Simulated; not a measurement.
**Optical spectrum of YbAs, level by level**

How far do the settings move the optical read-outs of YbAs?

Method: DFT, PBE, plane-wave PAW, default files, scalar-relativistic, independent-particle optical response without local fields.

### 1. Set-up

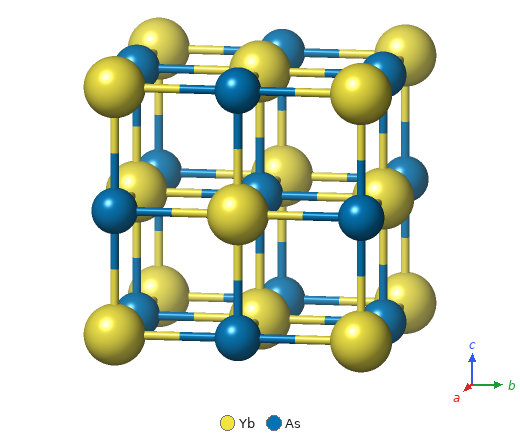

The cell as given, slightly off an axis (ytterbium yellow, arsenic blue). This picture shows the conventional cell, with its axes. Some periodic images of atoms are drawn too.

Structure file:

```cif
data_structure
_symmetry_space_group_name_H-M 'P 1'
_symmetry_Int_Tables_number 1
_cell_length_a 4.0291
_cell_length_b 4.0291
_cell_length_c 4.0291
_cell_angle_alpha 60.000
_cell_angle_beta 60.000
_cell_angle_gamma 60.000
_cell_volume 46.25
loop_
_atom_site_label
_atom_site_type_symbol
_atom_site_fract_x
_atom_site_fract_y
_atom_site_fract_z
_atom_site_occupancy
Yb1 Yb 0.00000 0.00000 0.00000 1
As2 As 0.50000 0.50000 0.50000 1
```

### 2. Spectrum

With the density converged, the vertical transitions are summed over the zone.

Contents of input.yaml:

```yaml
crystal:
  lattice:
    - [0.0, 2.849, 2.849]
    - [2.849, 0.0, 2.849]
    - [2.849, 2.849, 0.0]
  atoms:
    - { symbol: Yb, position: [0.0, 0.0, 0.0] }
    - { symbol: As, position: [0.5, 0.5, 0.5] }
kpoints:
  mp_grid: { grid: [9, 9, 9] }
scf:
  occupations: { method: fermi_dirac, width: 0.1 }
hamiltonian:
  xc: pbe
  pseudopotentials: { kind: paw }
output:
  optics:
    e_range: [0, 40]
    de: 0.05
    sigma: 0.2
    drude_damping: 0.2
    nscf_kmesh: { grid: [12, 12, 12] }
    bands: auto
```

Started as:

```console
$ dft run input.yaml --threads 2 --pin off --max-ram 5120MiB --backend cpu --events-out ev --progress --plain --runs-dir out
```

Numbers of over 12 decimals in the logs are rounded to 6 here.

Output:

```text
[...]
Crystal: 2 atoms, lattice volume = 46.250 Å³
Basis set: ecut = 420 eV, 893 PW (Γ)
Bands: 24, of which v1, the nominal top of the filled ones, is band 20 counted from 1 (19 counted from 0)
[...]
Space group: Fm-3m (ITA 225), of the structure as read, at distance tolerance 3.6e-5 Å
k-points: 35 of 729
[...]
SCF 1 converged in 11 iterations: F = -18653.455526 eV  dr2 = 5.53e-13
[...]
SCF converged after 11 iterations
Free energy (F): -18653.455526 eV
[...]
Fermi energy:    12.368851 eV
[...]
(head of the table of spectra)
# intraband_term = drude
# n_periodic_directions = 3
# eps1_interband_at_0(xx yy zz xy xz yz) = 95.199463 95.199463 95.199463 -0.000000 0.000000 -0.000000
# eps1_interband_at_0_completed(xx yy zz) = 95.231285 95.231285 95.231285
# k_sum = mesh_cells
# eps2_relative_error = 0.0012
# drude_weight_relative_error = 0.0040
# eps1_interband_at_0_relative_error = 0.0056
# f_sum_interband_n_eff(xx yy zz) = 20.960125 20.960125 20.960125
# f_sum_interband_n_eff_momentum_only(xx yy zz) = 16.823022 16.823022 16.823022
# fermi_ev = 12.373850
# fermi_mp_grid = 12 12 12
# fermi_mp_shift = 0 0 0
# occupation_method = fermi_dirac
# smearing_width_ev = 1e-1
# drude_damping_ev = 2e-1
# drude_plasma_energy_squared_ev2(xx yy zz xy xz yz) = 18.782010 18.782010 18.782010 -0.000000 0.000000 -0.000000
# drude_plasma_energy_ev(xx yy zz) = 4.333822 4.333822 4.333822
# f_sum_intraband_n_eff(xx yy zz) = 0.629992 0.629992 0.629992
# f_sum_n_eff(xx yy zz) = 21.590117 21.590117 21.590117 of n_electrons = 39.000000
```

Wall time 52 s (2 threads of Arm Neoverse V1, shared host); peak memory 1.2 GiB; 92 s of CPU time.

Numbers from this step:

| Property | Result |
| --- | --- |
| main peak of the optical conductivity above 1 eV, first axis | 30.15 eV |
| centre of weight of the strongest loss peak in the window | 16.87 eV |
| Drude plasma energy, first axis | 4.334 eV |
| bands summed | 85 |
| spectra valid up to | 59.8519 eV |
| program's estimate of the k-sum error in Im epsilon | 0.12 % |
| electrons in the f-sum | 21.59 |

The Im ε, any direction has structure finer than the step of the table below, so its rows give means over 2 eV, whole bins alone (the curve runs from 0.3 to 40 eV). Peaks (eV: height): 2.0: 8.53, 6.2: 9.33, 29.2: 2.32, 30.1: 2.49.

Table of Im ε, any direction by photon energy; means over each step:

```csv
photon energy (eV),"Im ε, any direction"
2,8.56
4,5.98
6,8.30
8,5.17
10,1.86
12,1.02
14,0.791
16,0.580
18,0.208
20,0.149
22,0.112
24,0.194
26,0.481
28,1.33
30,1.60
32,0.328
34,0.603
36,0.253
38,0.225
```

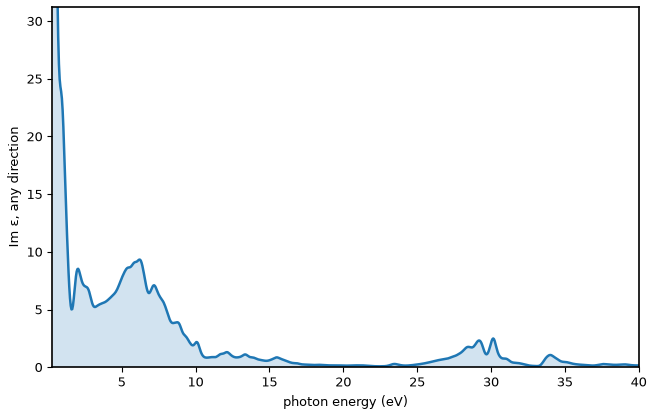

Im ε, any direction, plotted against photon energy.

### 3. Functional revpbe

Against step 2, at the same geometry, the functional changes.

This step: DFT, revPBE, plane-wave PAW, default files, scalar-relativistic, independent-particle optical response without local fields.

input.yaml, as its differences from that of step 2:

```diff
@@ -13,3 +13,3 @@
 hamiltonian:
-  xc: pbe
+  xc: revpbe
   pseudopotentials: { kind: paw }
```

Total energies of two functionals don't compare.

Output:

```text
[...]
Crystal: 2 atoms, lattice volume = 46.250 Å³
Basis set: ecut = 420 eV, 893 PW (Γ)
Bands: 24, of which v1, the nominal top of the filled ones, is band 20 counted from 1 (19 counted from 0)
[...]
k-points: 35 of 729
[...]
SCF 1 converged in 11 iterations: F = -18666.188474 eV  dr2 = 1.16e-12
[...]
SCF converged after 11 iterations
Free energy (F): -18666.188474 eV
[...]
Fermi energy:    12.450317 eV
[...]
(head of the table of spectra)
# intraband_term = drude
# n_periodic_directions = 3
[...]
# eps1_interband_at_0_completed(xx yy zz) = 94.643132 94.643132 94.643132
# k_sum = mesh_cells
# eps2_relative_error = 0.0012
# drude_weight_relative_error = 0.0040
# eps1_interband_at_0_relative_error = 0.0056
# f_sum_interband_n_eff(xx yy zz) = 20.938252 20.938252 20.938252
# f_sum_interband_n_eff_momentum_only(xx yy zz) = 16.793588 16.793588 16.793588
# fermi_ev = 12.455262
# fermi_mp_grid = 12 12 12
# fermi_mp_shift = 0 0 0
# occupation_method = fermi_dirac
# smearing_width_ev = 1e-1
# drude_damping_ev = 2e-1
[...]
# drude_plasma_energy_ev(xx yy zz) = 4.326762 4.326762 4.326762
# f_sum_intraband_n_eff(xx yy zz) = 0.627941 0.627941 0.627941
# f_sum_n_eff(xx yy zz) = 21.566193 21.566193 21.566193 of n_electrons = 39.000000
```

It took 52 s on 2 threads; peak memory 1.2 GiB; 94 s of CPU time.

Numbers from this step:

```
main peak of the optical conductivity above 1 eV, first axis : 30.23 eV
centre of weight of the strongest loss peak in the window    : 16.88 eV
Drude plasma energy, first axis                              : 4.327 eV
spectra valid up to                                          : 59.8797 eV
electrons in the f-sum                                       : 21.57
```

The Im ε has structure finer than the step of the table below, so its rows give means over 2 eV, whole bins alone (the curve runs from 0.3 to 40 eV). Peaks (eV: height): base run 2.0: 8.53, 6.2: 9.33, 29.2: 2.32, 30.1: 2.49; functional revpbe 2.0: 8.41, 6.2: 9.22, 29.2: 2.28, 30.2: 2.50.

The runs together. Table of Im ε by photon energy; means over each step:

```csv
photon energy (eV),base run,functional revpbe
2,8.56,8.46
4,5.98,5.86
6,8.30,8.25
8,5.17,5.21
10,1.86,1.91
12,1.02,1.02
14,0.791,0.800
16,0.580,0.580
18,0.208,0.208
20,0.149,0.149
22,0.112,0.111
24,0.194,0.189
26,0.481,0.464
28,1.33,1.28
30,1.60,1.64
32,0.328,0.343
34,0.603,0.598
36,0.253,0.263
38,0.225,0.226
```

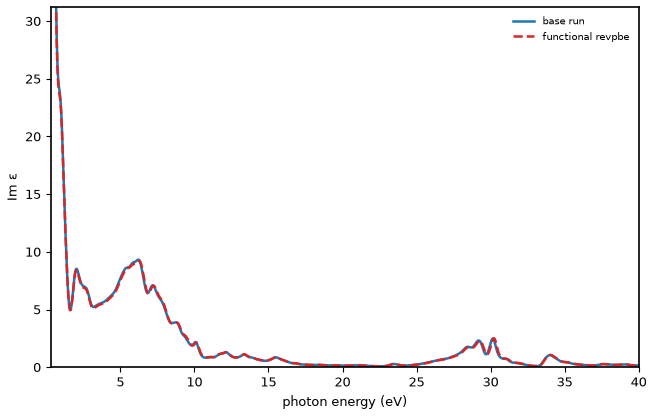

Im ε against photon energy.

The conductivity's main peak above 1 eV stays at 30.2 eV, the Drude plasma energy along the first axis stays at 4.33 eV and the centre of weight of the strongest loss peak stays at 16.9 eV, at about the same cost.

### 4. Sum at the mesh points, shifted, 12×12×12

Without k·p interpolation the sum runs over the mesh points alone, as most programs do it; it is cheaper and noisier.

This step: DFT, PBE, plane-wave PAW, default files, scalar-relativistic, independent-particle optical response without local fields.

input.yaml, the sections that differ from step 3:

```yaml
hamiltonian:
  xc: pbe
  pseudopotentials: { kind: paw }
output:
  optics:
    e_range: [0, 40]
    de: 0.05
    sigma: 0.2
    drude_damping: 0.2
    nscf_kmesh: { grid: [12, 12, 12], shift: [0.5, 0.5, 0.5] }
    kdotp_interpolation: "off"
    bands: auto
# crystal, kpoints, scf: as in step 3
```

Output:

```text
[...]
Crystal: 2 atoms, lattice volume = 46.250 Å³
Basis set: ecut = 420 eV, 893 PW (Γ)
Bands: 24, of which v1, the nominal top of the filled ones, is band 20 counted from 1 (19 counted from 0)
[...]
k-points: 35 of 729
[...]
SCF 1 converged in 11 iterations: F = -18653.455526 eV  dr2 = 5.53e-13
[...]
SCF converged after 11 iterations
Free energy (F): -18653.455526 eV
[...]
Fermi energy:    12.368851 eV
[...]
(head of the table of spectra)
# intraband_term = drude
# n_periodic_directions = 3
[...]
# eps1_interband_at_0_completed(xx yy zz) = 82.678161 82.678161 82.678161
# k_sum = mesh_points (output.optics.kdotp_interpolation: off)
# f_sum_interband_n_eff(xx yy zz) = 20.927782 20.927782 20.927782
# f_sum_interband_n_eff_momentum_only(xx yy zz) = 16.823296 16.823296 16.823296
# fermi_ev = 12.373829
# fermi_mp_grid = 12 12 12
# fermi_mp_shift = 1 1 1
# occupation_method = fermi_dirac
# smearing_width_ev = 1e-1
# intraband_participation_number = 542.491367 of 1728 mesh points
# intraband_mesh_spread = 0.337391
# drude_damping_ev = 2e-1
[...]
# drude_plasma_energy_ev(xx yy zz) = 4.348750 4.348750 4.348750
# intraband_mesh_error_estimate(xx yy zz lowest highest) = +0.038990 +0.038990 +0.038990 +0.038990 +0.038990
# f_sum_intraband_n_eff(xx yy zz) = 0.634339 0.634339 0.634339
# f_sum_n_eff(xx yy zz) = 21.562282 21.562282 21.562282 of n_electrons = 39.000000
```

Elapsed: 39 s, on 2 threads; peak memory 0.87 GiB; 70 s of CPU time.

Read-outs, printed or worked out from the files:

```
centre of weight of the strongest loss peak in the window : 16.87 eV
Drude plasma energy, first axis                           : 4.349 eV
spectra valid up to                                       : 60.2075 eV
electrons in the f-sum                                    : 21.56
```

The sum runs over mesh points 0.16 Å⁻¹ apart with no interpolation, so peaks are partly noise of the mesh, and the Drude plasma energy, a sum over the Fermi surface, isn't converged.

The Im ε has structure finer than the step of the table below, so its rows give means over 2 eV, whole bins alone (the curve runs from 0.3 to 40 eV). Peaks (eV: height): base run 2.0: 8.53, 6.2: 9.33, 29.2: 2.32, 30.1: 2.49; sum at the mesh points, shifted, 12×12×12 2.0: 9.09, 6.3: 9.72, 7.1: 7.20, 29.2: 2.33, 30.1: 2.50.

The runs together. The Im ε by photon energy; means over each step:

```csv
photon energy (eV),base run,"sum at the mesh points, shifted, 12×12×12"
2,8.56,8.60
4,5.98,5.97
6,8.30,8.28
8,5.17,5.18
10,1.86,1.86
12,1.02,1.02
14,0.791,0.792
16,0.580,0.579
18,0.208,0.207
20,0.149,0.149
22,0.112,0.111
24,0.194,0.194
26,0.481,0.481
28,1.33,1.34
30,1.60,1.60
32,0.328,0.325
34,0.603,0.605
36,0.253,0.253
38,0.225,0.225
```

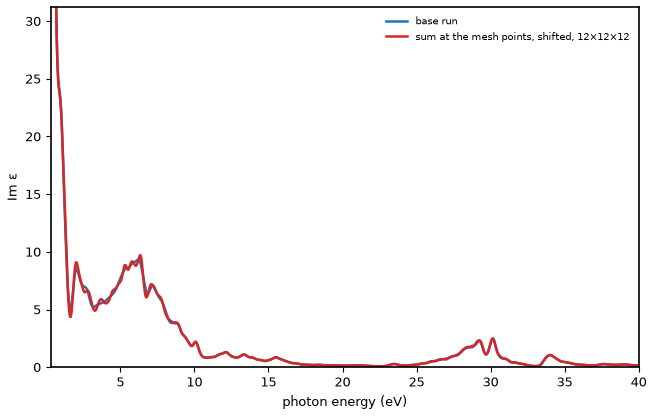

Im ε, plotted against photon energy.

The Drude plasma energy along the first axis goes from 4.33 to 4.35 eV and the centre of weight of the strongest loss peak stays at 16.9 eV, in 75 % of the base run's time.

### 5. Functional PBEsol

Another local or semilocal functional on the same cell shows how much of the result is the choice of functional.

This step: DFT, PBEsol, plane-wave PAW, default files, scalar-relativistic, independent-particle optical response without local fields.

input.yaml, the sections that differ from step 4:

```yaml
hamiltonian:
  xc: pbesol
  pseudopotentials: { kind: paw }
output:
  optics:
    e_range: [0, 40]
    de: 0.05
    sigma: 0.2
    drude_damping: 0.2
    nscf_kmesh: { grid: [12, 12, 12] }
    bands: auto
# crystal, kpoints, scf: as in step 4
```

Output:

```text
[...]
Crystal: 2 atoms, lattice volume = 46.250 Å³
Basis set: ecut = 420 eV, 893 PW (Γ)
Bands: 24, of which v1, the nominal top of the filled ones, is band 20 counted from 1 (19 counted from 0)
[...]
k-points: 35 of 729
[...]
SCF 1 converged in 11 iterations: F = -18491.945690 eV  dr2 = 9.76e-13
[...]
SCF converged after 11 iterations
Free energy (F): -18491.945690 eV
[...]
Fermi energy:    12.219710 eV
[...]
(head of the table of spectra)
# intraband_term = drude
# n_periodic_directions = 3
[...]
# eps1_interband_at_0_completed(xx yy zz) = 96.835438 96.835438 96.835438
# k_sum = mesh_cells
# eps2_relative_error = 0.0012
# drude_weight_relative_error = 0.0039
# eps1_interband_at_0_relative_error = 0.0052
# f_sum_interband_n_eff(xx yy zz) = 20.978498 20.978498 20.978498
# f_sum_interband_n_eff_momentum_only(xx yy zz) = 16.852385 16.852385 16.852385
# fermi_ev = 12.224674
# fermi_mp_grid = 12 12 12
# fermi_mp_shift = 0 0 0
# occupation_method = fermi_dirac
# smearing_width_ev = 1e-1
# drude_damping_ev = 2e-1
[...]
# drude_plasma_energy_ev(xx yy zz) = 4.338322 4.338322 4.338322
# f_sum_intraband_n_eff(xx yy zz) = 0.631301 0.631301 0.631301
# f_sum_n_eff(xx yy zz) = 21.609799 21.609799 21.609799 of n_electrons = 39.000000
```

Run time: 51 s. Hardware: 2 threads; peak memory 1.2 GiB.

This step gave:

| Item | Value |
| --- | --- |
| main peak of the optical conductivity above 1 eV, first axis | 30.08 eV |
| Drude plasma energy, first axis | 4.338 eV |
| spectra valid up to | 59.8010 eV |
| electrons in the f-sum | 21.61 |

The Im ε has structure finer than the step of the table below, so its rows give means over 2.5 eV, whole bins alone (the curve runs from 0.3 to 40 eV). Peaks (eV: height): base run 2.05: 8.53, 6.20: 9.33, 29.20: 2.32, 30.15: 2.49; functional PBEsol 2.05: 8.76, 6.15: 9.38, 29.10: 2.31, 30.10: 2.48.

The runs together. Table of Im ε by photon energy; means over each step:

```csv
photon energy (eV),base run,functional PBEsol
2.5,6.67,6.86
5.0,7.54,7.71
7.5,6.03,5.95
10.0,1.95,1.90
12.5,1.03,1.02
15.0,0.686,0.675
17.5,0.263,0.263
20.0,0.152,0.152
22.5,0.142,0.144
25.0,0.277,0.291
27.5,1.07,1.11
30.0,1.53,1.50
32.5,0.292,0.295
35.0,0.538,0.526
37.5,0.207,0.206
```

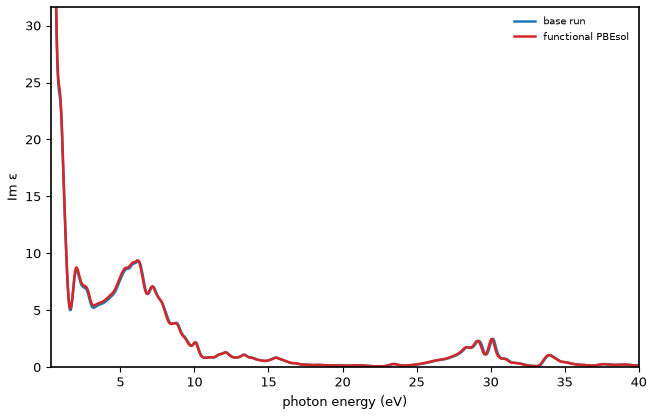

Im ε against photon energy.

The conductivity's main peak above 1 eV goes from 30.2 to 30.1 eV, the Drude plasma energy along the first axis hardly moves (4.334 to 4.338 eV) and the centre of weight of the strongest loss peak stays at 16.9 eV, at about the same cost.

### 6. Coarser mesh, 4×4×4

A change of the response mesh tests the sum over the zone.

This step: DFT, PBE, plane-wave PAW, default files, scalar-relativistic, independent-particle optical response without local fields.

input.yaml, as its differences from that of step 5:

```diff
@@ -13,3 +13,3 @@
 hamiltonian:
-  xc: pbesol
+  xc: pbe
   pseudopotentials: { kind: paw }
@@ -21,3 +21,3 @@
     drude_damping: 0.2
-    nscf_kmesh: { grid: [12, 12, 12] }
+    nscf_kmesh: { grid: [4, 4, 4] }
     bands: auto
```

Output:

```text
[...]
Crystal: 2 atoms, lattice volume = 46.250 Å³
Basis set: ecut = 420 eV, 893 PW (Γ)
Bands: 24, of which v1, the nominal top of the filled ones, is band 20 counted from 1 (19 counted from 0)
[...]
k-points: 35 of 729
[...]
SCF 1 converged in 11 iterations: F = -18653.455526 eV  dr2 = 5.53e-13
[...]
SCF converged after 11 iterations
Free energy (F): -18653.455526 eV
[...]
Fermi energy:    12.368851 eV
[...]
(head of the table of spectra)
# intraband_term = drude
# n_periodic_directions = 3
[...]
# eps1_interband_at_0_completed(xx yy zz) = 95.660313 95.660313 95.660313
# k_sum = mesh_cells
# eps2_relative_error = 0.0020
# drude_weight_relative_error = 0.0087
# eps1_interband_at_0_relative_error = 0.0096
# f_sum_interband_n_eff(xx yy zz) = 21.157546 21.157546 21.157546
# f_sum_interband_n_eff_momentum_only(xx yy zz) = 16.822059 16.822059 16.822059
# fermi_ev = 12.373737
# fermi_mp_grid = 4 4 4
# fermi_mp_shift = 0 0 0
# occupation_method = fermi_dirac
# smearing_width_ev = 1e-1
# drude_damping_ev = 2e-1
[...]
# drude_plasma_energy_ev(xx yy zz) = 4.347577 4.347577 4.347577
# f_sum_intraband_n_eff(xx yy zz) = 0.633997 0.633997 0.633997
# f_sum_n_eff(xx yy zz) = 21.791543 21.791543 21.791543 of n_electrons = 39.000000
```

Wall time 15 s (2 threads); peak memory 0.73 GiB.

This step gave:

```
main peak of the optical conductivity above 1 eV, first axis : 30.15 eV
centre of weight of the strongest loss peak in the window    : 16.88 eV
Drude plasma energy, first axis                              : 4.348 eV
spectra valid up to                                          : 59.9518 eV
program's estimate of the k-sum error in Im epsilon          : 0.2 %
electrons in the f-sum                                       : 21.79
```

The Im ε has structure finer than the step of the table below, so its rows give means over 2.5 eV, whole bins alone (the curve runs from 0.3 to 40 eV). Peaks (eV: height): base run 2.05: 8.53, 6.20: 9.33, 29.20: 2.32, 30.15: 2.49; coarser mesh, 4×4×4 2.05: 8.52, 6.20: 9.34, 29.20: 2.31, 30.15: 2.49.

The runs together. Table of Im ε by photon energy; means over each step:

```csv
photon energy (eV),base run,"coarser mesh, 4×4×4"
2.5,6.67,6.68
5.0,7.54,7.55
7.5,6.03,6.03
10.0,1.95,1.95
12.5,1.03,1.03
15.0,0.686,0.687
17.5,0.263,0.264
20.0,0.152,0.153
22.5,0.142,0.143
25.0,0.277,0.277
27.5,1.07,1.07
30.0,1.53,1.53
32.5,0.292,0.293
35.0,0.538,0.538
37.5,0.207,0.207
```

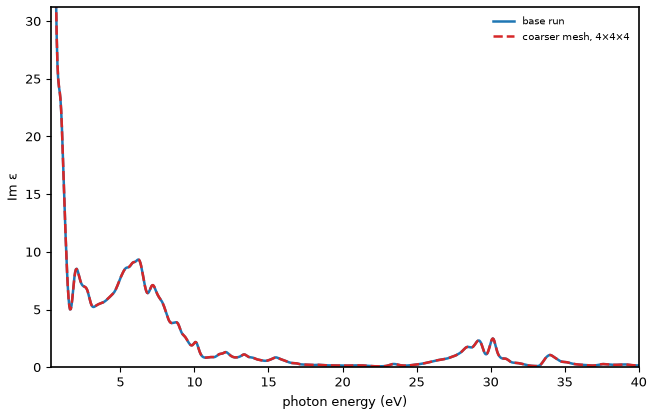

Im ε against photon energy.

The conductivity's main peak above 1 eV stays at 30.2 eV, the Drude plasma energy along the first axis goes from 4.33 to 4.35 eV and the centre of weight of the strongest loss peak stays at 16.9 eV, in 29 % of the base run's time.

(Part 1 of 2 ends here.)

[Logs are printed without paths, hosts, clocks, repeated set-up lines and the standing remarks that a program may print on its own settings, such as how far it seeks lower states.]

[Hosts, paths, dates, database ids (printed as entryN), source tags and the programs' standing remarks are cut or masked in the printed files.]
